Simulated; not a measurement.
# F_i (6-fold void) (−1) in a 60-atom cell of CsCaF3 (Pm-3m), part 2 of 2

Wanted: the geometry of F_i (6-fold void) at charge −1 in CsCaF3 (Pm-3m), and the states that it brings. We take a cell of 60 host atoms with 1 F put in.

Plane-wave PAW DFT, PBEsol; relaxation and single points of a defect supercell at fixed charge in a uniform background.

So far: The starting structure; Relaxing the atoms, PBEsol.

**3. Single point on the relaxed structure**

Level of this step: plane-wave PAW DFT, PBEsol; single point of a charged defect supercell on the structure relaxed with PBEsol.

The relaxed structure is kept and the sampling changed to a 2×2×2 shifted mesh. This run also reports how far each state near the gap is spread.

The sampling is now a 2×2×2 shifted mesh.

The input, qm1.point/input.yaml:

```yaml
crystal:
  checkpoint: "../qm1.relax.run"
  host: checkpoint
total_charge: -1
basis:
  ecutwfc: 420
  xc_grid: 2
hamiltonian:
  xc: pbesol
kpoints:
  mp_grid: { grid: [2, 2, 2], shift: [0.5, 0.5, 0.5] }
scf:
  occupations: { method: fermi_dirac, width: 0.01 }
  max_iter: 60
output:
  forces: true
  eigenvalues: true
  charged_corrections:
    epsilon: 2.41
    static_epsilon: 9.75
    defect_position: [0.666667, 0.666667, 0.25]
  eigenstates: { localisation: true }
  populations: true
  band_densities: [{ bands: [v1, v1] }, { bands: [c1, c1] }]
  write_density: true
  write_potential: true
  volumetric_format: npy
checkpoint:
  read: "../qm1.relax.run"
  write: "../qm1.point.run"
  compress: false
  write_wavefunctions: false
  write_every: 100000
```

Command:

```sh
dft run input.yaml --threads 4 --pin off --max-ram 7536MiB --backend cpu --events-out ev --progress --plain --runs-dir out
```

Numbers of over 12 decimals in the logs are rounded to 6 here.

The log of the run:

```text
[...]
crystal.checkpoint: the structure is that of <dir>, a `relax` run, at its step 9: its result, under pbesol at a charge of -1 e; 61 atoms read, 0 with a starting moment; crystal.structure_sha256 for this input is
[...]
Crystal: 61 atoms, lattice volume = 1088.937 Å³
Basis set: ecut = 420 eV, 21293 PW (Γ), exchange–correlation on 144×180×128 points (8 copies of the dense FFT grid, shifted against one another)
Bands: 305, of which v1, the nominal top of the filled ones, is band 244 counted from 1 (243 counted from 0)
Symmetry: 1 space group operations
[...]
k-points: 4 of 8 (time reversal used)
[...]
Stability of the state it starts from, as read at its close in the unpolarized treatment: not read negative (Ritz values of 1 − χ₀K, real part plus size of imaginary part, from 1.0 to 1.5, by its mixing steps under no symmetry)
[...]
iter 1 solved again at ethr=1.25e-7 eV; its pass at ethr=3.10e-3 eV (dr2=6.11e-4 eV) is discarded
[...]
SCF iter   4: F=-118271.841717 eV  HF=-118271.841717 eV  |F-HF|=2.37e-8  |Δ(HF+E_count)|=   2.38e-7  Δρ=3.59e-6  dr2=5.56e-8  ethr=2.05e-11  ⟨swp⟩=9.0  Hψ=7596  notcnv=0
SCF 1 converged in 4 iterations: F = -118271.841717 eV  dr2 = 5.56e-8
[...]
SCF converged after 4 iterations
Free energy (F): -118271.841717 eV
[...]
Internal energy: -118271.841717 eV  (E = F + TS)
E sigma→0 (E₀):  -118271.841717 eV
Fermi energy:    7.130448 eV
[...]
--- Forces (eV/Å), atoms counted from 1 ---
  atom   1  Cs    -0.00068842     0.00265976    -0.00018491
  atom   2  Cs     0.00000086    -0.00193440    -0.00174534
  [... 3 atoms left out ...]
  atom   6  Ca    -0.00151584    -0.00321223     0.00014220
  [... 26 atoms left out ...]
  atom  33  Cs    -0.00028651     0.00004165     0.00050964
  atom  34  Ca    -0.00041760     0.00210758     0.00036999
  atom  35  Ca     0.00321829    -0.00568100     0.00072746
  atom  36  Ca     0.00199899     0.00544768     0.00037535
  [... 2 atoms left out ...]
  atom  39  F     -0.00043121    -0.00326718    -0.00035600
  [... 1 atom left out ...]
  atom  41  F     -0.00009341    -0.00173573    -0.00042337
  atom  42  F      0.00045513     0.00073662    -0.00015046
  [... 5 atoms left out ...]
  atom  48  Cs     0.00061505    -0.00062693    -0.00212450
  [... 12 atoms left out ...]
  atom  61  F      0.00053649    -0.00020555     0.00148741
  max |Σ_I F_I| component: 1.03e-5 eV/Å
--- Charged-cell corrections in eV (Makov–Payne, q = -1.000 e, ε = 2.410 of the electrons, 9.750 with the ions) ---
[...]
E_corr1          = +0.806253  (monopole, q²α_M/2εL)
  F Makov-Payne    = n/a  (the rows are of the electrons' constant alone; dft place-levels tells what screens the charge)
[...]
--- Band table (eV) ---
[...]
[... further k-points left out ...]
--- Löwdin populations: 61 sites ---
  site symbol       q [e]
     0     Cs      8.1159
     1     Cs      8.1090
  [... 3 atoms left out ...]
     5     Ca      8.2669
  [... 26 atoms left out ...]
    32     Cs      8.1089
    33     Ca      8.2620
    34     Ca      8.2669
    35     Ca      8.2605
  [... 2 atoms left out ...]
    38      F      7.7678
  [... 1 atom left out ...]
    40      F      7.7667
    41      F      7.7665
  [... 5 atoms left out ...]
    47     Cs      8.1089
  [... 12 atoms left out ...]
    60      F      7.7670
  spilling = 0.008375 (of n_electrons = 488.000000)
--- Band densities, each state counted as filled ---
  window                                       electrons  max residual (eV)  cut levels
  bands: [v1, v1]                               2.000000            8.0e-10           0
  bands: [c1, c1]                               2.000000             1.6e-4           0
```

Run time: 86 s. Hardware: 4 threads of Arm Neoverse V2, shared host; peak memory 5.3 GiB.

In the SCF lines HF is the Harris–Foulkes energy and dr2 the Hartree energy of the density residual, in eV; the loop may stop once dr2 is under the threshold and the program's other checks hold. Hψ counts applications of the Hamiltonian.

Under PBEsol at a 2×2×2 shifted mesh the largest force component on this structure is 0.01 eV/Å.

States next to the filling edge at the first k-point, on the run's own zero (eigenstates.tsv). The participation number counts the atoms that a state is spread over, of 61; bands count from 0.

```
spin  band  energy (eV)  occupation  participation  largest share on  share
both   238        3.003        2.00            6.2                F9   0.26
both   239        3.092        2.00            4.0               F38   0.35
both   240        3.260        2.00            7.9               F61   0.19
both   241        3.285        2.00            7.9               F61   0.17
both   242        3.419        2.00            3.2               F61   0.40
both   243        3.909        2.00            2.6               F61   0.44
both   244       10.528        0.00           54.0               F60   0.02
both   245       11.028        0.00           55.4               F24   0.03
both   246       11.269        0.00           43.4               Cs1   0.04
both   247       11.349        0.00           39.6              Ca51   0.06
both   248       11.356        0.00           50.0              Ca49   0.04
```

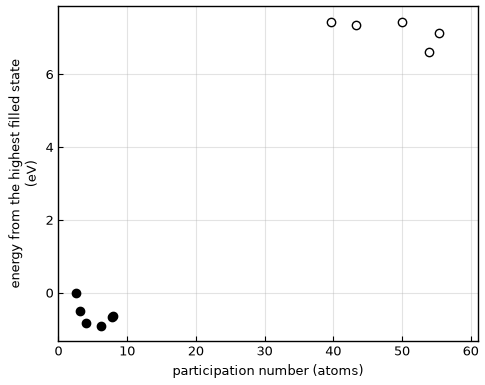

States next to the filling edge at the first k-point: energy against spread. Filled marks are occupied, open marks empty.

Under PBEsol at the first k-point of a 2×2×2 shifted mesh, the highest filled state is spread over 3 of 61 atoms, and the lowest empty one, 6.62 eV above it, is spread over 54 of 61 atoms.

Löwdin populations of the atoms near the centre, and their excess over far atoms of the same element, which can also hold differences between inequivalent host sites (the log counts sites from 0):

```
atom  distance from the centre (Å)  electrons  excess
 F61                          1.00      7.767  -0.001
 F39                          2.35      7.768   0.000
Cs33                          2.40      8.109  -0.003
Cs48                          2.41      8.109  -0.003
 F41                          2.49      7.767  -0.001
 F42                          2.51      7.767  -0.002
 Ca6                          2.95      8.267   0.006
Ca35                          2.96      8.267   0.006
```

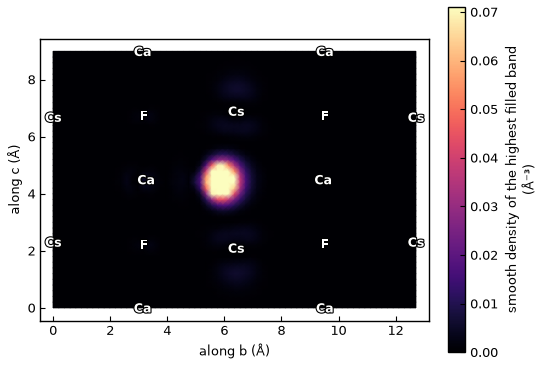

Smooth density of the highest filled band in the bc plane at fractional x = 0.667, through the centre, with atoms of Cs and Ca and F within 0.45 Å of it.

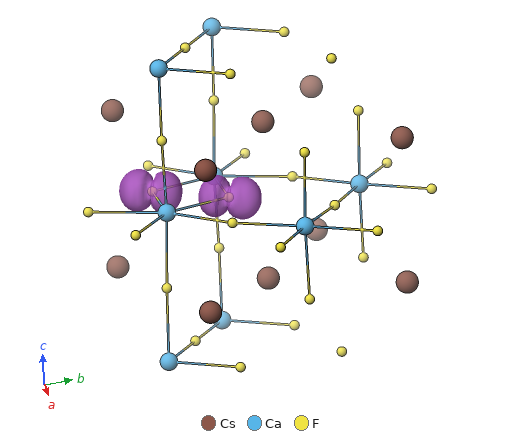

Surface of smooth density of the highest filled band = 0.099 Å⁻³, which holds about 70 % of the integral of its size. Atoms within 5.5 Å of the centre are drawn.

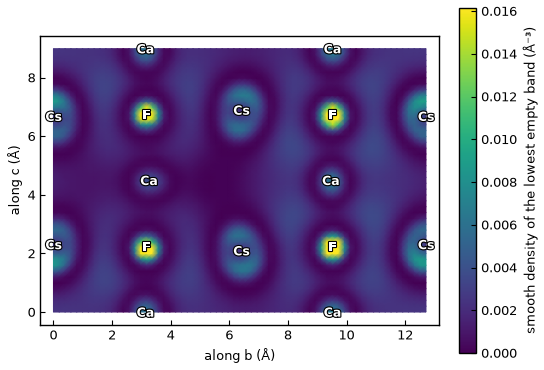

Smooth density of the lowest empty band in the bc plane at fractional x = 0.667, through the centre, with atoms of Cs and Ca and F within 0.45 Å of it.

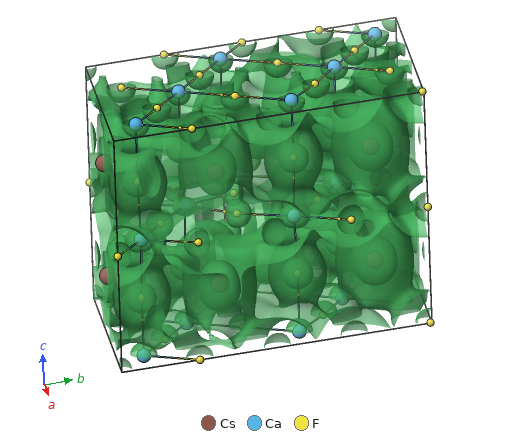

Surface of smooth density of the lowest empty band = 0.0019 Å⁻³, which holds about 70 % of the integral of its size.

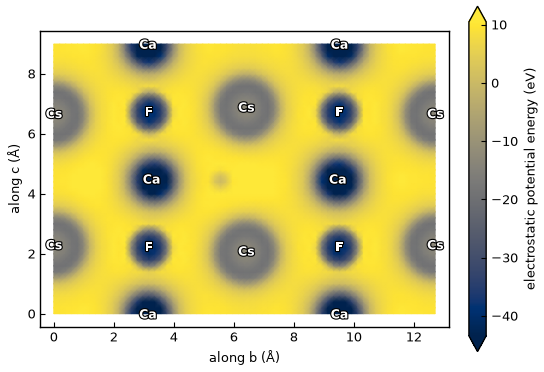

Electrostatic potential energy in the bc plane at fractional x = 0.667, through the centre, with atoms of Cs and Ca and F within 0.45 Å of it. With pseudopotentials it is smooth inside the atoms' cores, unlike the true potential.

From the caveats of place-levels on the PBEsol run of this state at a 2×2×2 shifted mesh, each cut to its opening words:

- charge −1: it parts from the run at its places by a charge that spreads by about 2.3 Å along one vector (1.7 Å or more is wide), by its potential at epsilon 2.41, taken [...]
- charge −1: its alignment with the host at atomic sites is doubtful: a part of the defect, F at [0.4130, 0.4146, 0.2502], stands 3.41 Å off the defect's place or the [...]
- charge −1: its alignment with the host at atomic sites is doubtful: the mean over the far sites moves by +0.0728 eV from their farther parts to their nearer, more than [...]
- charge −1: the far atoms show a dipole or second moment of the defect's charge, for which the correction takes or leaves out 0.064 eV: further moments aren't read, and [...]
- charge −1: its displacements don't fall off away from the defect: farther atoms stand 0.038 Å off the host's places

**4. Summary of results**

| Item | Value |
| --- | --- |
| charge | −1 |
| total moment | none, the run has no spin polarisation |
| energy gained in the first finished relaxation of this state as set up | 3.56 eV, from the start as set up |
| largest displacement from the places given at the start | 1.16 Å |
| neighbours of F61 | Ca 2.31, Ca 2.32, F 2.41, Cs 2.66, Cs 2.66, F 2.71, F 2.72 Å |
| highest filled state at the first k-point | spread over 3 of 61 atoms |
| lowest empty state at the first k-point | 6.62 eV above it, spread over 54 of 61 atoms |

**Reading.** At charge −1 the cell relaxes by 3.56 eV from its start (a figure that depends in part on that start) in its first finished relaxation; after the last one (PBEsol) atoms stand up to 1.16 Å from the places given at the start; at the first k-point the highest filled state is spread over 3 of 61 atoms and the lowest empty one lies 6.62 eV above it. place-levels (PBEsol) holds charge −1 at 0 μB, and puts (0/−1) at 1.25 eV above the valence top, with a gap of 7.10 eV. The energy fell by 3.557 eV from the randomly displaced start; against the sites as typed, F38 ends farthest off, by 1.16 Å, once the mean shift is taken out. F61 ends 1.00 Å from where it was put, so the defect's name tells the start alone. Against a neutral run at the same places, place-levels reads the difference in charge as wide (2.28 Å where it is widest against the cell, wide from 1.65 Å); the carrier so read can be that of either run. Keep in mind: the images are only 9.0 Å apart; PBEsol makes the gap too small and tends to spread out bound carriers; spin–orbit coupling, which can matter with heavy atoms, is left out.

[Logs are printed without paths, hosts, clocks, repeated set-up lines and the standing remarks that a program may print on its own settings, such as how far it seeks lower states.]

[Hosts, paths, dates, database ids (printed as entryN), source tags and the programs' standing remarks are cut or masked in the printed files.]

[A defect's name tells the site on which it was built; relaxed atoms can leave that site.]

[For some hosts the program warned that the k-mesh of the response run may be too coarse for force constants and the static dielectric constant; such warnings are not shown here.]
